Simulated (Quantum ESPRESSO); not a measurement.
# InAs (F-43m): zone-centre phonons, part 2 of 2

Which modes does InAs (F-43m) have at the zone centre?

Quantum ESPRESSO 7.5; DFT LDA, scalar-relativistic, plane waves, GBRV ultrasoft pseudopotentials.

So far. Step 2 (A probe with smearing): A gap of 0.79 eV opens on this mesh, so the crystal is taken as an insulator; the start stands at -0.13 GPa. The relaxed cell has a = 6.016 Å (conventional setting).

The database entry behind the starting cell differs from later determinations by our own check (about 0.4 % short), so it need not match the best structure at ambient conditions.

## (5) Linear response at Γ

At q = 0 one unit cell holds all displacements; symmetry groups them into irreducible representations that are solved one by one. The response to a field gives ε∞ and the Born charges, which polar modes need.

File ph.in:

```
phonons
 &inputph
    prefix='x',
    outdir='./tmp',
    fildyn='g.dyn',
    tr2_ph=1.0d-18,
    epsil=.true.,
 /
0.000000000000 0.000000000000 0.000000000000
```

Run with:

```console
$ OMP_NUM_THREADS=1 mpirun -n 4 ph.x -nk 4 -in ph.in > ph.out
```

The log of the run:

```text
[banners, grids, parts of the stress and lines that vanish by symmetry left out]
[banner, memory and clock lines left out]
Program PHONON v.7.5

     ./tmp/x.save/

     IMPORTANT: XC functional enforced from input :
     Exchange-correlation= PZ
                           (   1   1   0   0   0   0   0)
     Any further DFT definition will be discarded
     Please, verify this is what you really want

     G-vector sticks info

     Reading collected, re-writing distributed wavefunctions in ./tmp/

     Number and degeneracy of irreps per q-point
       N         xq(1)         xq(2)         xq(3)   N irreps
       1   0.000000000   0.000000000   0.000000000       2
        3   3

     Calculation of q =    0.0000000   0.0000000   0.0000000

     phonons

     bravais-lattice index     =            2
     lattice parameter (alat)  =      11.3681  a.u.
     unit-cell volume          =     367.2874 (a.u.)^3
     number of atoms/cell      =            2
     number of atomic types    =            2
     kinetic-energy cut-off    =      50.0000  Ry
     charge density cut-off    =     400.0000  Ry
     convergence threshold     =      1.0E-18
     beta                      =       0.7000
     number of iterations used =            4
     Exchange-correlation= PZ
                           (   1   1   0   0   0   0   0)

     celldm(1)=   11.36812  celldm(2)=    0.00000  celldm(3)=    0.00000
     celldm(4)=    0.00000  celldm(5)=    0.00000  celldm(6)=    0.00000

     crystal axes: (cart. coord. in units of alat)
               a(1) = ( -0.5000  0.0000  0.5000 )
               a(2) = (  0.0000  0.5000  0.5000 )
               a(3) = ( -0.5000  0.5000  0.0000 )

     reciprocal axes: (cart. coord. in units 2 pi/alat)
               b(1) = ( -1.0000 -1.0000  1.0000 )
               b(2) = (  1.0000  1.0000  1.0000 )
               b(3) = ( -1.0000  1.0000 -1.0000 )

     Atoms inside the unit cell:

     Cartesian axes

     site n.  atom      mass           positions (alat units)
        1  In    114.8180   tau(    1) = (    0.00000    0.00000    0.00000  )
        2  As     74.9216   tau(    2) = (   -0.25000    0.25000    0.25000  )

     Computing dynamical matrix for
                    q = (   0.0000000   0.0000000   0.0000000 )

     25 Sym.Ops. (with q -> -q+G )

     G cutoff = 1309.4159  (  49757 G-vectors)     FFT grid: ( 54, 54, 54)
     G cutoff =  654.7080  (  17477 G-vectors)  smooth grid: ( 40, 40, 40)
     number of k points=    60
                       cart. coord. in units 2pi/alat
        k(    1) = (  -0.0625000   0.0625000   0.0625000), wk =   0.0078125
        k(    2) = (  -0.1875000   0.1875000  -0.0625000), wk =   0.0234375
        k(    3) = (  -0.3125000   0.3125000  -0.1875000), wk =   0.0234375
        [... further k-points left out ...]

     PseudoPot. # 1 for In read from file:
     ./pseudo/In.upf
     Pseudo is Ultrasoft + core correction, Zval = 13.0
     Using radial grid of  889 points,  6 beta functions with:
                l(1) =   0
                l(2) =   0
                l(3) =   1
                l(4) =   1
                l(5) =   2
                l(6) =   2
     Q(r) pseudized with  6 coefficients,  rinner =    1.400   1.400   1.400
                                                       1.400   1.400

     PseudoPot. # 2 for As read from file:
     ./pseudo/As.upf
     Pseudo is Ultrasoft + core correction, Zval =  5.0
     Using radial grid of  875 points,  6 beta functions with:
                l(1) =   0
                l(2) =   0
                l(3) =   1
                l(4) =   1
                l(5) =   2
                l(6) =   2
     Q(r) pseudized with  8 coefficients,  rinner =    1.300   1.300   1.300
                                                       1.300   1.300

     Mode symmetry, T_d (-43m)  point group:

     Electric field:
     Dielectric constant
     Born effective charges as d Force / d E

     Atomic displacements:
     There are    2 irreducible representations

     Representation     1      3 modes -  To be done

     Representation     2      3 modes -  To be done

     Alpha used in Ewald sum =   2.8000

     Electric Fields Calculation

      iter #   1   av.it.:   6.1
      thresh= 1.000E-02 alpha_mix =  0.700 |ddv_scf|^2 =  5.479E-08

      iter #   2   av.it.:  14.3
      thresh= 2.341E-05 alpha_mix =  0.700 |ddv_scf|^2 =  2.749E-09

      iter #   3   av.it.:  13.9
      thresh= 5.243E-06 alpha_mix =  0.700 |ddv_scf|^2 =  4.292E-11

      iter #   4   av.it.:  14.2
      thresh= 6.551E-07 alpha_mix =  0.700 |ddv_scf|^2 =  9.093E-13

      iter #   5   av.it.:  13.8
      thresh= 9.536E-08 alpha_mix =  0.700 |ddv_scf|^2 =  2.729E-14

      iter #   6   av.it.:  14.2
      thresh= 1.652E-08 alpha_mix =  0.700 |ddv_scf|^2 =  6.826E-16

      iter #   7   av.it.:  14.4
      thresh= 2.613E-09 alpha_mix =  0.700 |ddv_scf|^2 =  1.939E-17

      iter #   8   av.it.:  14.8
      thresh= 4.404E-10 alpha_mix =  0.700 |ddv_scf|^2 =  8.489E-20

     End of electric fields calculation

          Dielectric constant in cartesian axis

          (      17.596638325       0.000000000       0.000000000 )
          (       0.000000000      17.596638325       0.000000000 )
          (       0.000000000       0.000000000      17.596638325 )

          Effective charges (d Force / dE) in cartesian axis without acoustic sum rule applied (asr)

           atom    1  In    Mean Z*:        2.51373
      Ex  (        2.51373        0.00000       -0.00000 )
      Ey  (        0.00000        2.51373        0.00000 )
      Ez  (        0.00000        0.00000        2.51373 )
           atom    2  As    Mean Z*:       -2.52291
      Ex  (       -2.52291        0.00000        0.00000 )
      Ey  (        0.00000       -2.52291        0.00000 )
      Ez  (        0.00000        0.00000       -2.52291 )

          Effective charges Sum: Mean:       -0.00917
             -0.00917        0.00000        0.00000
              0.00000       -0.00917        0.00000
              0.00000        0.00000       -0.00917

          Effective charges (d Force / dE) in cartesian axis with asr applied:
           atom    1  In    Mean Z*:        2.51832
      E*x (        2.51832       -0.00000       -0.00000 )
      E*y (       -0.00000        2.51832        0.00000 )
      E*z (       -0.00000       -0.00000        2.51832 )
           atom    2  As    Mean Z*:       -2.51832
      E*x (       -2.51832        0.00000        0.00000 )
      E*y (        0.00000       -2.51832        0.00000 )
      E*z (        0.00000        0.00000       -2.51832 )

     Representation #   1 modes #   1   2   3

     Self-consistent Calculation

      iter #   1   av.it.:   5.8
      thresh= 1.000E-02 alpha_mix =  0.700 |ddv_scf|^2 =  1.968E-08

      iter #   2   av.it.:  14.2
      thresh= 1.403E-05 alpha_mix =  0.700 |ddv_scf|^2 =  1.058E-09

      iter #   3   av.it.:  14.3
      thresh= 3.253E-06 alpha_mix =  0.700 |ddv_scf|^2 =  8.371E-11

      iter #   4   av.it.:  14.2
      thresh= 9.149E-07 alpha_mix =  0.700 |ddv_scf|^2 =  5.886E-13

      iter #   5   av.it.:  14.8
      thresh= 7.672E-08 alpha_mix =  0.700 |ddv_scf|^2 =  2.848E-14

      iter #   6   av.it.:  14.5
      thresh= 1.688E-08 alpha_mix =  0.700 |ddv_scf|^2 =  2.813E-16

[...]
End of self-consistent calculation

     Convergence has been achieved

     Representation #   2 modes #   4   5   6

     Self-consistent Calculation

[...]
iter #   2   av.it.:  14.8
      thresh= 9.193E-05 alpha_mix =  0.700 |ddv_scf|^2 =  9.430E-08

      iter #   3   av.it.:  14.3
      thresh= 3.071E-05 alpha_mix =  0.700 |ddv_scf|^2 =  4.169E-11

      iter #   4   av.it.:  14.5
      thresh= 6.457E-07 alpha_mix =  0.700 |ddv_scf|^2 =  7.830E-13

      iter #   5   av.it.:  14.2
      thresh= 8.849E-08 alpha_mix =  0.700 |ddv_scf|^2 =  4.337E-14

      iter #   6   av.it.:  14.0
      thresh= 2.082E-08 alpha_mix =  0.700 |ddv_scf|^2 =  2.681E-16

      iter #   7   av.it.:  14.7
      thresh= 1.637E-09 alpha_mix =  0.700 |ddv_scf|^2 =  6.989E-18

      iter #   8   av.it.:  14.5
      thresh= 2.644E-10 alpha_mix =  0.700 |ddv_scf|^2 =  9.996E-20

     End of self-consistent calculation

     Convergence has been achieved

     Number of q in the star =    1
     List of q in the star:
          1   0.000000000   0.000000000   0.000000000

          Dielectric constant in cartesian axis

          (      17.596638325       0.000000000       0.000000000 )
          (       0.000000000      17.596638325       0.000000000 )
          (       0.000000000       0.000000000      17.596638325 )

          Effective charges (d Force / dE) in cartesian axis without acoustic sum rule applied (asr)

           atom    1  In    Mean Z*:        2.51373
      Ex  (        2.51373        0.00000       -0.00000 )
      Ey  (        0.00000        2.51373        0.00000 )
      Ez  (        0.00000        0.00000        2.51373 )
           atom    2  As    Mean Z*:       -2.52291
      Ex  (       -2.52291        0.00000        0.00000 )
      Ey  (        0.00000       -2.52291        0.00000 )
      Ez  (        0.00000        0.00000       -2.52291 )

          Effective charges Sum: Mean:       -0.00917
             -0.00917        0.00000        0.00000
              0.00000       -0.00917        0.00000
              0.00000        0.00000       -0.00917

          Effective charges (d Force / dE) in cartesian axis with asr applied:
           atom    1  In    Mean Z*:        2.51832
      E*x (        2.51832       -0.00000       -0.00000 )
      E*y (       -0.00000        2.51832        0.00000 )
      E*z (       -0.00000       -0.00000        2.51832 )
           atom    2  As    Mean Z*:       -2.51832
      E*x (       -2.51832        0.00000        0.00000 )
      E*y (        0.00000       -2.51832        0.00000 )
      E*z (        0.00000        0.00000       -2.51832 )

     Diagonalizing the dynamical matrix

     q = (    0.000000000   0.000000000   0.000000000 )

 **************************************************************************
     freq (    1) =      -0.227562 [THz] =      -7.590664 [cm-1]
     freq (    2) =      -0.227562 [THz] =      -7.590664 [cm-1]
     freq (    3) =      -0.227562 [THz] =      -7.590664 [cm-1]
     freq (    4) =       6.525534 [THz] =     217.668393 [cm-1]
     freq (    5) =       6.525534 [THz] =     217.668393 [cm-1]
     freq (    6) =       6.525534 [THz] =     217.668393 [cm-1]
 **************************************************************************

     Mode symmetry, T_d (-43m)  point group:

     freq (   1-   3) =         -7.6  [cm-1]   --> T_2  G_15 P_4   I+R
     freq (   4-   6) =        217.7  [cm-1]   --> T_2  G_15 P_4   I+R
```

Elapsed: 2 min, on 4 MPI ranks of Intel Xeon 6975P-C (Granite Rapids), shared host.

This step gave:

* miss of the charge sum rule: 0.009180 e
* largest acoustic frequency at the zone centre before the sum rule: -7.59 cm⁻¹
* highest optical zone-centre mode (no LO-TO term): 217.7 cm⁻¹
* lowest optical zone-centre mode: 217.7 cm⁻¹
* mean high-frequency dielectric constant: 17.60
* largest Born charge in size (third of the trace): 2.523 e

Born charge (rows field, columns displacement), before the sum rule (e), principal values of the symmetric part by kind of site:

```csv
atom,atoms with these values,low,middle,high,mean
In1,1,2.51,2.51,2.51,2.51
As2,1,-2.52,-2.52,-2.52,-2.52
```

In full for In1:

```
2.51 0.00 0.00
0.00 2.51 0.00
0.00 0.00 2.51
```

High-frequency dielectric tensor:

```
17.60  0.00  0.00
 0.00 17.60  0.00
 0.00  0.00 17.60
```

The acoustic modes at Γ come out as far as 7.6 cm⁻¹ from zero, where they should vanish, a small numerical error; the Born charges miss their sum rule by 0.0092 e, which is good.

## (6) Zone-centre analysis

A rigid shift of the crystal must cost nothing, but grids and finite bases break this; the acoustic sum rule is imposed before the matrix is diagonalised again. With Born charges the intensities follow, and the static dielectric tensor.

File dynmat.in:

```
 &input
    fildyn='g.dyn',
    asr='simple',
    fileig='dynmat.eig',
    lperm=.true.,
 /
```

Run with:

```console
$ dynmat.x -in dynmat.in > dynmat.out
```

The log of the run:

```text
[banner, memory and clock lines left out]
Program DYNMAT v.7.5

     Reading Dynamical Matrix from file g.dyn
     ...Force constants read
     ...epsilon and Z* read
     A direction for q was not specified:TO-LO splitting will be absent

     Polarizability (A^3 units)
     multiply by 0.153087 for Clausius-Mossotti correction
        71.881927    0.000000    0.000000
         0.000000   71.881927    0.000000
         0.000000    0.000000   71.881927

     IR activities are in (D/A)^2/amu units

# mode   [cm-1]    [THz]      IR
    1     -0.00   -0.0000    0.0000
    2      0.00    0.0000    0.0000
    3      0.00    0.0000    0.0000
    4    217.80    6.5295    3.2272
    5    217.80    6.5295    3.2272
    6    217.80    6.5295    3.2272

Electronic dielectric permittivity tensor (relative, adimensional)
        17.596638    0.000000    0.000000
         0.000000   17.596638    0.000000
         0.000000    0.000000   17.596638

 ... with zone-center polar mode contributions
        20.262639   -0.000000    0.000000
        -0.000000   20.262639    0.000000
         0.000000    0.000000   20.262639
```

The job ended after 0.67 s (1 thread).

Numbers from this step:

```
highest optical zone-centre mode (no LO-TO term) : 217.8 cm⁻¹
lowest optical zone-centre mode                  : 217.8 cm⁻¹
mean static dielectric constant                  : 20.26
```

Unit eigenvectors of the mass-weighted matrix after the sum rule; no LO-TO term. The modes at Γ (shares of kinetic energy by element, %):

```csv
mode,frequency (cm⁻¹),symmetry,In %,As %
1,0.0,acoustic,61,39
2,0.0,acoustic,61,39
3,0.0,acoustic,61,39
4,217.8,T2,39,61
5,217.8,T2,39,61
6,217.8,T2,39,61
```

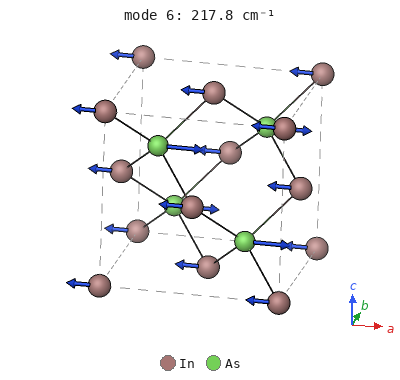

Displacement patterns of mode 6 at Γ; arrows are exaggerated. Bonds to atoms that aren't drawn are left out. Some periodic images of atoms are drawn too.

Degenerate modes summed, no LO-TO term. Lines of the infrared spectrum (strongest = 100):

```
position (cm⁻¹)  lines merged  label  IR intensity, relative
            218             3     T2                     100
```

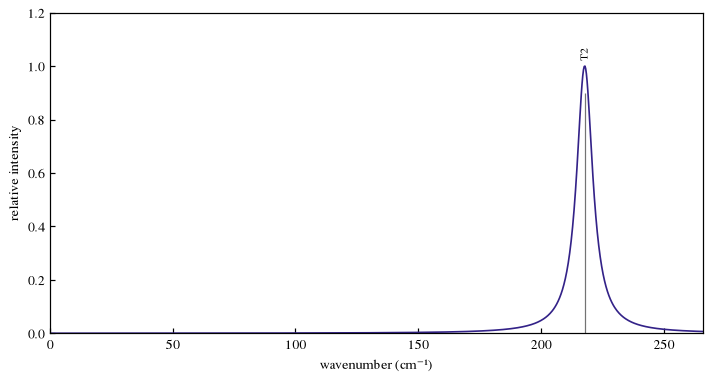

The infrared spectrum, broadened with Lorentzians of width 8 cm⁻¹; bars mark the lines.

Static dielectric tensor (ions relaxed, fixed cell):

```
20.26  0.00  0.00
 0.00 20.26  0.00
 0.00  0.00 20.26
```

The rule moves no optical mode by more than 0.2 cm⁻¹.

## (7) Modes along a direction of q (1 0 0)

A longitudinal polar mode sets up a macroscopic field that stiffens it; the term hangs on the direction from which q goes to zero.

File dynmat.in:

```
 &input
    fildyn='g.dyn',
    asr='simple',
    fileig='dynmat.eig',
    q(1)=1.0,
    q(2)=0.0,
    q(3)=0.0,
 /
```

Run with:

```console
$ dynmat.x -in dynmat.in > dynmat.out
```

The log of the run:

```text
[banner, memory and clock lines left out]
Program DYNMAT v.7.5

     Reading Dynamical Matrix from file g.dyn
     ...Force constants read
     ...epsilon and Z* read

     Polarizability (A^3 units)
     multiply by 0.153087 for Clausius-Mossotti correction
        71.881927    0.000000    0.000000
         0.000000   71.881927    0.000000
         0.000000    0.000000   71.881927

     IR activities are in (D/A)^2/amu units

# mode   [cm-1]    [THz]      IR
    1     -0.00   -0.0000    0.0000
    2      0.00    0.0000    0.0000
    3      0.00    0.0000    0.0000
    4    217.80    6.5295    3.2272
    5    217.80    6.5295    3.2272
    6    233.72    7.0067    3.2272
```

It took 0.67 s on 1 thread.

Numbers from this step:

* highest mode moved by the LO-TO term: 233.7 cm⁻¹

Zone-centre frequencies as printed; negative means imaginary. Modes:

```
mode  frequency (cm⁻¹)
   1                 0
   2                 0
   3                 0
   4             217.8
   5             217.8
   6             233.7
```

The field moves one mode, from 218 to 234 cm⁻¹; the others stay.

## (8) What came out

```
space group after relaxation                                           : F-43m
volume per atom                                                        : 27.2 Å³
gap on the k-mesh                                                      : 0.601 eV
highest optical zone-centre mode (no LO-TO term)                       : 217.8 cm⁻¹
highest mode moved by the LO-TO term                                   : 233.7 cm⁻¹
mean high-frequency dielectric constant                                : 17.6
largest Born charge in size (third of the trace)                       : 2.52 e
mean static dielectric constant                                        : 20.3
imaginary optical modes at the zone centre (no q mesh in this session) : none
```

In words: At the LDA level the optical modes of InAs (F-43m) at the zone centre (no LO-TO term) lie at 218 cm⁻¹. The base run is for a cell under 0.36 GPa; after a relaxation such a stress comes from settings that changed since (cutoff, k mesh or smearing). Along the directions run, the highest mode that the macroscopic field moves lies at 234 cm⁻¹. Lattice motion raises the mean dielectric constant from 17.60 to 20.26. The Born charge of In is 2.514 e against a formal charge of +3, somewhat under it. The Lyddane-Sachs-Teller relation holds: (ωLO/ωTO)² is 1.15 and ε₀/ε∞ is 1.15. These are harmonic frequencies at zero temperature: anharmonic shifts and linewidths and thermal expansion are left out.

[Host names and launcher messages were left out of these logs when they were recorded.]

[Logs are printed without paths, hosts, clocks, repeated set-up lines and the standing remarks that a program may print on its own settings, such as how far it seeks lower states.]

[Hosts, paths, dates, database ids (printed as entryN), source tags and the programs' standing remarks are cut or masked in the printed files.]
